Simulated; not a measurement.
# GdSF: single-point calculation

The run: single-point calculation of GdSF (6 atoms in the cell). Method and program: DFT PBE+U, scalar-relativistic, plane waves, PAW, Ueff = 4 eV on Gd f, spin-polarised.

The structure derives from an entry of the Crystallography Open Database. Figures and captions count atoms from 1; the log counts them from 0 in places.

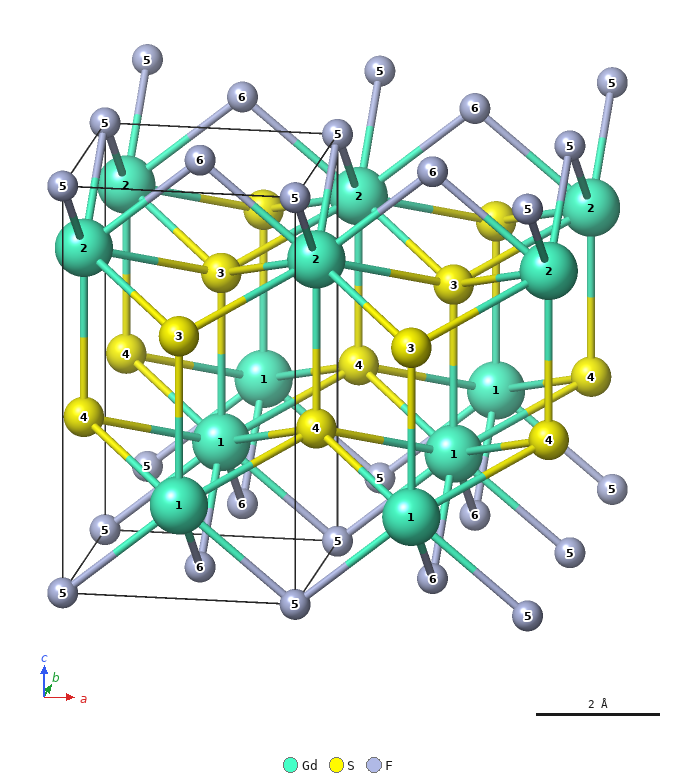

**Figure 1.** The structure as given in the input (ball-and-stick view of the cell of the calculation, repeated 2 × 2 × 1, seen slightly off an axis; atoms are numbered from 1 in the order of the input). An atom can appear more than once, as a periodic image.

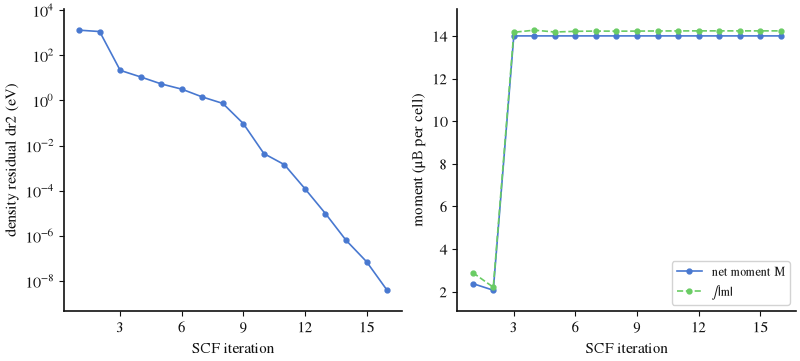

**Figure 2.** Convergence of the self-consistent field: density residual dr2 and magnetic moment against the SCF iteration. The residual falls at every step. The net moment goes from 2.4 to 14.0 μB per cell.

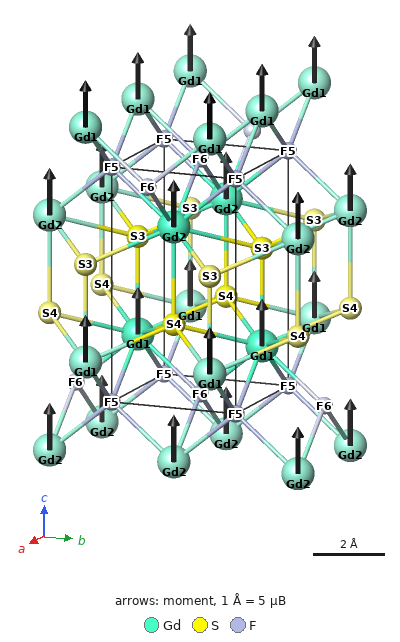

**Figure 3.** Magnetic moments of the sites as black arrows (ball-and-stick view of the cell of the calculation, seen slightly off an axis; neighbours outside the cell are drawn fainter; atoms are numbered from 1 in the order of the input); small moments hardly show. The run is collinear, so the axis drawn is arbitrary. Site moments: Gd1, Gd2 (6.91 μB). They are counted near the atoms and needn't add up to the moment of the cell.

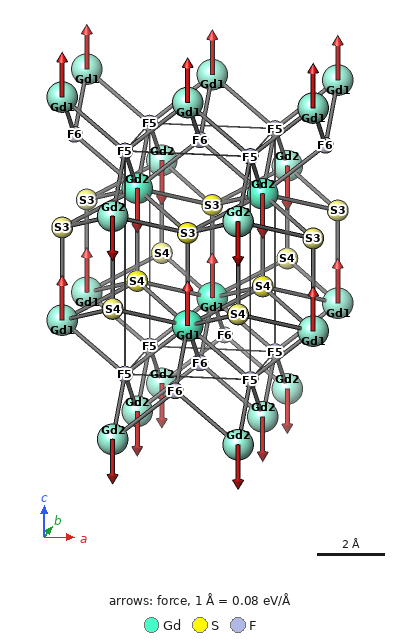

**Figure 4.** Forces on the atoms as red arrows (ball-and-stick view of the cell of the calculation, seen slightly off an axis; neighbours outside the cell are drawn fainter; atoms are numbered from 1 in the order of the input). The largest act on Gd1, Gd2 (0.11 eV/Å). The geometry is not a stationary point of this energy.

These pictures come from the run below.

## The input
```yaml
crystal:
  lattice:
    - [3.84242389, 0.0, 0.0]
    - [0.0, 3.84242389, 0.0]
    - [0.0, 0.0, 6.87566825]
  atoms:
    - { symbol: Gd, position: [0.5, 0.0, 0.2295], spin: 7.0 }
    - { symbol: Gd, position: [0.0, 0.5, 0.7705], spin: 7.0 }
    - { symbol: S, position: [0.5, 0.0, 0.645] }
    - { symbol: S, position: [0.0, 0.5, 0.355] }
    - { symbol: F, position: [0.0, 0.0, 0.0] }
    - { symbol: F, position: [0.5, 0.5, 0.0] }
basis:
  ecutwfc: 420
kpoints:
  mp_grid: { grid: [6, 6, 4] }
hamiltonian:
  xc: pbe
  hubbard: { sites: [{ species: Gd, l: f, u_eff: 4.0 }] }
scf:
  occupations: { method: gaussian, width: 0.1 }
  lower_state_search: "off"
output:
  forces: true
  stress: true
  eigenvalues: true
  populations: true
  hubbard: { sites: [{ species: Gd, l: f }] }
magnetization:
  spin_polarized: true
```

Launched with:
```bash
dft run input.yaml --threads 8 --pin off --max-ram 14336MiB --backend cpu --events-out ev --progress --plain --runs-dir out
```

## Output
```
Gd: projections on atomic orbitals take those of the free atom [Kr 4d10] 4f7 5s2 5p6 5d1 6s2, of charge +0.00 (hamiltonian.pseudopotentials.projection_atoms); the dataset's partial waves leave at most 2.5e-4 of an orbital's norm unspanned inside its sphere
S: projections on atomic orbitals take those of the free atom [Ne] 3s2 3p4, of charge +0.00 (hamiltonian.pseudopotentials.projection_atoms); the dataset's partial waves leave at most 1.6e-7 of an orbital's norm unspanned inside its sphere
F: projections on atomic orbitals take those of the free atom [He] 2s2 2p5, of charge +0.00 (hamiltonian.pseudopotentials.projection_atoms); the dataset's partial waves leave at most 1.6e-8 of an orbital's norm unspanned inside its sphere
Engine: dft, x86_64-unknown-linux-gnu
Pseudopotentials: kind: paw
Pseudopotential: Gd, paw, valence charge 18, recommended cutoff 420 eV (normal), Gd.paw
Pseudopotential: S, paw, valence charge 6, recommended cutoff 420 eV (normal), S.paw
Pseudopotential: F, paw, valence charge 7, recommended cutoff 420 eV (normal), F.paw
Functional definition: PBE
  parameter kappa = 0.804
  parameter beta = 0.06672455060314922
  exchange = pbe_x(kappa = kappa, mu = beta*pi^2/3)
  correlation = pbe_c(beta = beta)
Crystal: 6 atoms, lattice volume = 101.514 Å³
Basis set: ecut = 420 eV, 1967 PW (Γ), exchange–correlation on 54×54×96 points (8 copies of the dense FFT grid, shifted against one another)
Bands: 46, of which v1, the nominal top of the filled ones, is band 31 counted from 1 (30 counted from 0)
Symmetry: 16 space group operations
Space group: P4/nmm (ITA 129), of the structure as read, at distance tolerance 4.7e-5 Å
Magnetic group: BNS 129.411 (UNI 1071), of the structure as read, at distance tolerance 4.7e-5 Å
k-points: 30 of 144
Non-local potential: Gd, projectors of the file, l = 0: 3, l = 1: 2, l = 2: 2, l = 3: 3
Non-local potential: S, projectors of the file, l = 0: 2, l = 1: 2, l = 2: 2
Non-local potential: F, projectors of the file, l = 0: 2, l = 1: 2, l = 2: 1
PAW form: soft (Blöchl's): semilocal exchange-correlation on the pseudo side does not see the compensation charge
PAW one-centre angular grid: Gd, 590 points (default); XC on 64 Gauss nodes
PAW one-centre angular grid: S, 110 points (default); XC on 64 Gauss nodes
PAW one-centre angular grid: F, 110 points (default); XC on 64 Gauss nodes
Initial density: superposition of atomic densities (chi_scale 0.1, normalization cell, long waves kept (reshape's long-wave potential 0.89 eV rms))
Starting moments: Σ|m| = 14 μB on 2 of 6 sites
Initial wavefunctions: pseudopotential atomic-orbital guess
Functional: x = pbe(κ = 0.804, μ = 0.2195149727645171), c = pbe(β = 0.06672455060314922)
SCF iter   1: F=—  HF=-22148.043742 eV  |F-HF|=—  |Δ(HF+E_count)|=         —  Δρ=6.12e-1 (↑3.82e-1 ↓6.12e-1)  dr2=1.30e3  dr2_m=2.93e1  M=2.374 μB ∫|m|=2.889 μB  β_m=0.30  ethr=3.10e-3  ⟨swp⟩=6.2  Hψ=11012  notcnv=0
preconditioner: auto → Kerker (q_TF=auto, 2.513 Å⁻¹)  [metal: Δε(μ)=0.001 eV  Ē_g=12.621 eV  σ=0.100 eV  W_gap=0.01  n_scr=36 (ndim 8)  ℏωp=28.1 eV  f_vac=0.000  D(μ)=31.61/eV (n_scr^D=748)]
spin=Collinear: Kerker preconditioning applied to the charge; magnetization (m = ρ↑ − ρ↓) channel mixes plain (no charge-response kernel on spin).
SCF iter   2: F=—  HF=-22218.941872 eV  |F-HF|=—  |Δ(HF+E_count)|=    7.09e1  Δρ=6.93e-1 (↑6.93e-1 ↓3.85e-1)  dr2=1.13e3  dr2_m=2.70e1  M=2.063 μB ∫|m|=2.203 μB  β_m=0.30  ethr=3.10e-3  ⟨swp⟩=13.5  Hψ=14442  notcnv=0  defer=495
SCF iter   3: F=—  HF=-22092.070876 eV  |F-HF|=—  |Δ(HF+E_count)|=    1.27e2  Δρ=3.41e-1 (↑2.72e-1 ↓3.41e-1)  dr2=2.16e1  dr2_m=8.33e1  M=14.000 μB ∫|m|=14.170 μB  β_m=1.00  ethr=3.10e-3  ⟨swp⟩=6.2  Hψ=9838  notcnv=1  defer=459
SCF iter   4: F=—  HF=-22075.062565 eV  |F-HF|=—  |Δ(HF+E_count)|=    1.70e1  Δρ=6.06e-2 (↑3.47e-2 ↓6.06e-2)  dr2=1.10e1  dr2_m=4.96e-1  M=14.000 μB ∫|m|=14.269 μB  β_m=1.00  ethr=3.10e-3  ⟨swp⟩=5.8  Hψ=8287  notcnv=0  defer=285
SCF iter   5: F=—  HF=-22085.714142 eV  |F-HF|=—  |Δ(HF+E_count)|=    1.07e1  Δρ=2.71e-2 (↑2.57e-2 ↓2.71e-2)  dr2=5.40e0  dr2_m=1.24e-2  M=14.000 μB ∫|m|=14.183 μB  β_m=0.30  ethr=3.10e-3  ⟨swp⟩=5.2  Hψ=6980  notcnv=0  defer=294
Mixer restart at iter 5: flushing history
spin-set hold released at iteration 5 (site moments contracting): the magnetisation degrees of freedom join the quasi-Newton model from the next iteration; the mixer history was flushed
SCF iter   6: F=—  HF=-22092.204551 eV  |F-HF|=—  |Δ(HF+E_count)|=    6.49e0  Δρ=1.32e-2 (↑1.32e-2 ↓1.31e-2)  dr2=3.17e0  dr2_m=3.39e-3  M=14.000 μB ∫|m|=14.215 μB  β_m=0.63  ethr=3.10e-3  ⟨swp⟩=3.3  Hψ=5141  notcnv=0  defer=291
SCF iter   7: F=—  HF=-22097.710080 eV  |F-HF|=—  |Δ(HF+E_count)|=    5.51e0  Δρ=1.19e-2 (↑1.11e-2 ↓1.19e-2)  dr2=1.43e0  dr2_m=4.53e-3  M=14.000 μB ∫|m|=14.227 μB  β_m=0.59  ethr=3.10e-3  ⟨swp⟩=4.4  Hψ=6244  notcnv=0  defer=280
SCF iter   8: F=—  HF=-22097.547195 eV  |F-HF|=—  |Δ(HF+E_count)|=   1.63e-1  Δρ=5.27e-3 (↑5.27e-3 ↓4.92e-3)  dr2=7.40e-1  dr2_m=2.75e-3  M=14.000 μB ∫|m|=14.222 μB  β_m=0.79  ethr=2.31e-3  ⟨swp⟩=2.9  Hψ=4181  notcnv=0  defer=274
SCF iter   9: F=—  HF=-22097.366132 eV  |F-HF|=—  |Δ(HF+E_count)|=   1.81e-1  Δρ=3.39e-3 (↑3.39e-3 ↓1.83e-3)  dr2=9.40e-2  dr2_m=1.93e-3  M=14.000 μB ∫|m|=14.225 μB  β_m=0.77  ethr=1.19e-3  ⟨swp⟩=4.6  Hψ=4819  notcnv=0  defer=276
SCF iter  10: F=—  HF=-22097.344043 eV  |F-HF|=—  |Δ(HF+E_count)|=   2.21e-2  Δρ=9.90e-4 (↑9.66e-4 ↓9.90e-4)  dr2=4.44e-3  dr2_m=2.44e-4  M=14.000 μB ∫|m|=14.232 μB  β_m=0.73  ethr=1.52e-4  ⟨swp⟩=3.5  Hψ=5577  notcnv=0  defer=275
SCF iter  11: F=—  HF=-22097.342491 eV  |F-HF|=—  |Δ(HF+E_count)|=   1.55e-3  Δρ=8.15e-4 (↑8.15e-4 ↓5.57e-4)  dr2=1.43e-3  dr2_m=1.48e-4  M=14.000 μB ∫|m|=14.234 μB  β_m=0.77  ethr=7.16e-6  ⟨swp⟩=2.2  Hψ=4984  notcnv=0  defer=275
SCF iter  12: F=—  HF=-22097.342479 eV  |F-HF|=—  |Δ(HF+E_count)|=   1.23e-5  Δρ=1.83e-4 (↑1.72e-4 ↓1.83e-4)  dr2=1.23e-4  dr2_m=5.95e-6  M=14.000 μB ∫|m|=14.236 μB  β_m=0.88  ethr=2.31e-6  ⟨swp⟩=2.0  Hψ=4336  notcnv=0  defer=275
SCF iter  13: F=—  HF=-22097.342548 eV  |F-HF|=—  |Δ(HF+E_count)|=   6.94e-5  Δρ=4.98e-5 (↑4.58e-5 ↓4.98e-5)  dr2=9.74e-6  dr2_m=3.25e-7  M=14.000 μB ∫|m|=14.236 μB  β_m=0.94  ethr=1.99e-7  ⟨swp⟩=2.0  Hψ=4352  notcnv=0  defer=275
SCF iter  14: F=—  HF=-22097.342550 eV  |F-HF|=—  |Δ(HF+E_count)|=   2.31e-6  Δρ=1.18e-5 (↑1.18e-5 ↓1.12e-5)  dr2=6.43e-7  dr2_m=3.34e-9  M=14.000 μB ∫|m|=14.236 μB  β_m=0.97  ethr=1.57e-8  ⟨swp⟩=2.1  Hψ=4009  notcnv=0  defer=275
iter 15 met the thresholds in force, and the SCF goes on: an eigenvalue changes by 0.13 meV, over its tolerance of 0.06 meV (output.eigenvalues, Limitations)
SCF iter  15: F=-22097.342551 eV  HF=-22097.342551 eV  |F-HF|=1.12e-8  |Δ(HF+E_count)|=   4.45e-7  Δρ=4.13e-6 (↑3.91e-6 ↓4.13e-6)  dr2=7.22e-8  dr2_m=9.89e-10  M=14.000 μB ∫|m|=14.236 μB  β_m=0.99  ethr=1.61e-10  ⟨swp⟩=13.0  Hψ=19312  notcnv=0
SCF iter  16: F=-22097.342551 eV  HF=-22097.342551 eV  |F-HF|=9.82e-10  |Δ(HF+E_count)|=   2.31e-8  Δρ=1.08e-6 (↑1.07e-6 ↓1.08e-6)  dr2=3.93e-9  dr2_m=2.57e-11  M=14.000 μB ∫|m|=14.236 μB  ethr=1.16e-10  ⟨swp⟩=3.0  Hψ=8301  notcnv=0
SCF 1 converged in 16 iterations: F = -22097.342551 eV  dr2 = 3.93e-9
  greatest PAW one-centre occupation: 0.999 electrons in one spin orbital (limit 2), on the Gd atom at site 1 (counted from 0), in its partial waves of l = 0
SCF converged after 16 iterations
an eigenvalue changed by more than its tolerance at an iteration that met the thresholds in force, so the SCF went on 1 time: the last check found none over its tolerance
Magnetization: 14.0000 μB (38.0000 up, 24.0000 down)
Absolute magnetization: 14.2363 μB (∫|ρ↑−ρ↓|, with the PAW one-centre terms)
Spin contamination: 0.0189 ħ² per cell (⟨S²⟩ above its minimum at these occupations)
Per-site moments (μB) at R_I (Å): [(6.913290769273515, 1.0255443231757146), (6.913290769273515, 1.0255443231757146), (-0.04515049105275947, 1.1759289668784234), (-0.04515049105276055, 1.1759289668784234), (-0.004881304013042609, 1.0255443231757146), (-0.004881304013042602, 1.0255443231757146)]
Free energy (F): -22097.342551 eV
Harris-Foulkes:  -22097.342551 eV  (|F-HF|=9.82e-10)
Internal energy: -22097.342551 eV  (E = F + TS)
E sigma→0 (E₀):  -22097.342551 eV
Fermi energy:    11.546617 eV
--- Per-component energies (eV) ---
  E_band       = -53.973766
  E_kinetic    = 1436.705965
  E_local      = -5596.910499  (includes V_loc(G=0)·N_el)
  E_nonlocal   = 776.717649
  E_hartree    = 2297.706879
  E_xc         = -825.647316
  E_vxc        = -892.166179  (∫ρ·V_xc dr)
  E_hubbard    = 0.213334  (on-site DFT+U / exact-exchange correction)
  E_vhub       = -27.763159  (the Hubbard potential's part of the band-sum identity)
  E_paw        = -14497.983030  (= ΣΔE_a)
  E_vpaw       = -345.977721  (= ΣTr[D̂ρ^β])
  E_aug_tail   = 0.004108  (compensation charges beyond the density's cutoff)
  E_ewald      = -5688.149642
  E_smearing   = -0.000000  (= −TS)
  E_closure    = -0.000000  (closes the sum)
  Σ components = -22097.342551   (vs F -22097.342551, Δ=0.00e0)
--- Forces (eV/Å), atoms counted from 1 ---
  atom   1  Gd     0.00000000     0.00000000     0.11214773
  atom   2  Gd     0.00000000     0.00000000    -0.11214773
  atom   3  S      0.00000000     0.00000000    -0.02132661
  atom   4  S      0.00000000     0.00000000     0.02132661
  atom   5  F      0.00000000     0.00000000    -0.00000000
  atom   6  F     -0.00000000     0.00000000     0.00000000
  max |Σ_I F_I| component: 1.39e-17 eV/Å
--- Stress (GPa, compression-positive) ---
        1.181152       0.000000       0.000000
        0.000000       1.181152       0.000000
        0.000000       0.000000       1.658289
  P = ⅓ Tr σ = 1.3402 GPa (13.402 kbar)
--- Band table (eV; the first three rows and the last of 60) ---
  k-point 0 ↑: bands = ["-33.6187", "-33.6075", "-13.4677", "-12.4505", "-10.9146", "-10.9110", "-10.9110", "-10.8613", "-10.8613", "-10.4314", "-0.9388", "-0.1337", "4.4168", "4.4412", "4.4412", "4.4598", "4.6511", "4.6511", "4.7305", "4.7305", "4.7616", "4.7661", "4.7742", "4.7823", "4.7868", "4.7868", "5.2143", "5.2143", "5.6125", "5.6397", "6.6420", "6.6420", "8.0804", "9.3802", "9.3802", "10.6858", "11.0208", "11.0208", "12.0648", "13.8467", "14.4744", "14.6791", "14.9965", "15.2287", "16.2089", "16.2089"]
  k-point 1 ↑: bands = ["-33.6180", "-33.6082", "-13.4653", "-12.4504", "-10.9524", "-10.9069", "-10.9069", "-10.8653", "-10.8653", "-10.3929", "-0.9933", "-0.0654", "4.4419", "4.4419", "4.4548", "4.4583", "4.6541", "4.6541", "4.7298", "4.7298", "4.7639", "4.7788", "4.7788", "4.7794", "4.7799", "4.7811", "5.2237", "5.2237", "5.4611", "5.6293", "6.6281", "6.6281", "8.2588", "9.4187", "9.4187", "10.2927", "10.9947", "10.9947", "12.2663", "13.5612", "14.5438", "14.8173", "14.9129", "15.8628", "16.2675", "16.2675"]
  k-point 2 ↑: bands = ["-33.6171", "-33.6091", "-13.4629", "-12.4504", "-10.9856", "-10.9019", "-10.9019", "-10.8704", "-10.8704", "-10.3588", "-1.0413", "-0.0031", "4.4425", "4.4425", "4.4568", "4.4991", "4.6571", "4.6571", "4.7301", "4.7301", "4.7674", "4.7700", "4.7700", "4.7765", "4.7846", "4.8087", "5.2330", "5.2330", "5.2961", "5.6190", "6.6146", "6.6146", "8.4947", "9.4588", "9.4588", "9.8753", "10.9667", "10.9667", "12.6265", "13.1218", "14.7035", "14.7391", "14.9756", "16.3655", "16.3655", "16.3689"]
  k-point 29 ↓: bands = ["-30.5054", "-30.5054", "-12.9781", "-12.9781", "-8.8988", "-8.8988", "-8.7478", "-8.7478", "-8.4888", "-8.4888", "-0.1713", "-0.1713", "4.5563", "4.5563", "5.6588", "5.6588", "6.7209", "6.7209", "7.6984", "7.6984", "9.5569", "9.5569", "9.9506", "9.9506", "13.9345", "13.9345", "13.9873", "13.9873", "13.9910", "13.9910", "14.0315", "14.0315", "14.0753", "14.0753", "14.0833", "14.0833", "14.1123", "14.1123", "16.4246", "16.4246", "17.2815", "17.2815", "17.4881", "17.4881", "17.9713", "17.9713"]
Occupation matrices written to [file]
--- Löwdin populations: 6 sites ---
  site symbol       q [e]    m [muB]
     0     Gd     17.1346     7.0526
     1     Gd     17.1346     7.0526
     2      S      6.3712    -0.0539
     3      S      6.3712    -0.0539
     4      F      7.4306    -0.0031
     5      F      7.4306    -0.0031
  spilling = 0.002053 (of n_electrons = 62.000000)
--- Occupation matrices: 2 shells (run DFT+U table (all-electron-ortho-atomic); ε = 2.02e-4) ---
  Gd0 f_4F: site group C4v (4mm)
  Gd0 f_4F up     Tr n = 6.9968  λ = 0.999 0.999 0.999 1.000 1.000 1.000 1.000  [7× z3 0.14 E(0.57)]
  Gd0 f_4F dn     Tr n = 0.0506  λ = 0.003 0.003 0.007 0.007 0.010 0.010 0.011  [2× xz2 0.33 E(1.00) | z(x2-y2) 1.00 B1(1.00) | xyz 1.00 B2(1.00) | 2× x(x2-3y2) 0.33 E(1.00) | z3 1.00 A1(1.00)]
  Gd1 f_4F: site group C4v (4mm)
  Gd1 f_4F up     Tr n = 6.9968  λ = 0.999 0.999 0.999 1.000 1.000 1.000 1.000  [7× z3 0.14 E(0.57)]
  Gd1 f_4F dn     Tr n = 0.0506  λ = 0.003 0.003 0.007 0.007 0.010 0.010 0.011  [2× xz2 0.33 E(1.00) | z(x2-y2) 1.00 B1(1.00) | xyz 1.00 B2(1.00) | 2× x(x2-3y2) 0.33 E(1.00) | z3 1.00 A1(1.00)]
  Tr n, λ and their labels are of the run-group-symmetrised matrices; stabiliser: 16 of 32 elements of G0×{1,Θ} (closed), max defect 2.8e-15 at τ = 4.3e-5
```

## File populations.tsv
```
# site	symbol	l	j	q_up	q_dn
# orbitals = lowdin
# n_electrons = 62.000000
# spilling = 0.002053
# projection_atom_Gd: [Kr 4d10] 4f7 5s2 5p6 5d1 6s2
# projection_atom_S: [Ne] 3s2 3p4
# projection_atom_F: [He] 2s2 2p5
0	Gd	0_5S	-	0.988127	0.990037
0	Gd	0_6S	-	0.207376	0.194684
0	Gd	1_5P	-	2.993335	2.991212
0	Gd	2_5D	-	0.907139	0.804368
0	Gd	3_4F	-	6.997597	0.060691
1	Gd	0_5S	-	0.988127	0.990037
1	Gd	0_6S	-	0.207376	0.194684
1	Gd	1_5P	-	2.993335	2.991212
1	Gd	2_5D	-	0.907139	0.804368
1	Gd	3_4F	-	6.997597	0.060691
2	S	0_3S	-	0.824713	0.828097
2	S	1_3P	-	2.333931	2.384471
3	S	0_3S	-	0.824713	0.828097
3	S	1_3P	-	2.333931	2.384471
4	F	0_2S	-	0.928869	0.928005
4	F	1_2P	-	2.784847	2.788856
5	F	0_2S	-	0.928869	0.928005
5	F	1_2P	-	2.784847	2.788856
```

## Summary

| quantity | value |
| --- | --- |
| outcome | converged |
| space group (tolerance 0.01 Å) | P4/nmm (129) |
| electrons treated | 62 |
| free energy | −22097.3426 eV |
| Fermi energy | 11.547 eV |
| gap on the k-point mesh | 1.04 eV |
| net moment of the cell | 14.00 μB |
| integrated absolute moment | 14.24 μB |
| pressure | 1.34 GPa |
| largest force (length of the vector) | 0.112 eV/Å |
| hardware | 8 threads of Intel Xeon (Granite Rapids), 32 GiB of memory available, shared host |
| wall time | 3 s (CPU time 20 s) |
| peak memory | 0.83 GiB |

The electronic state found may not be the lowest one. DFT+U on an f shell has many self-consistent states, and spin–orbit coupling is left out here.
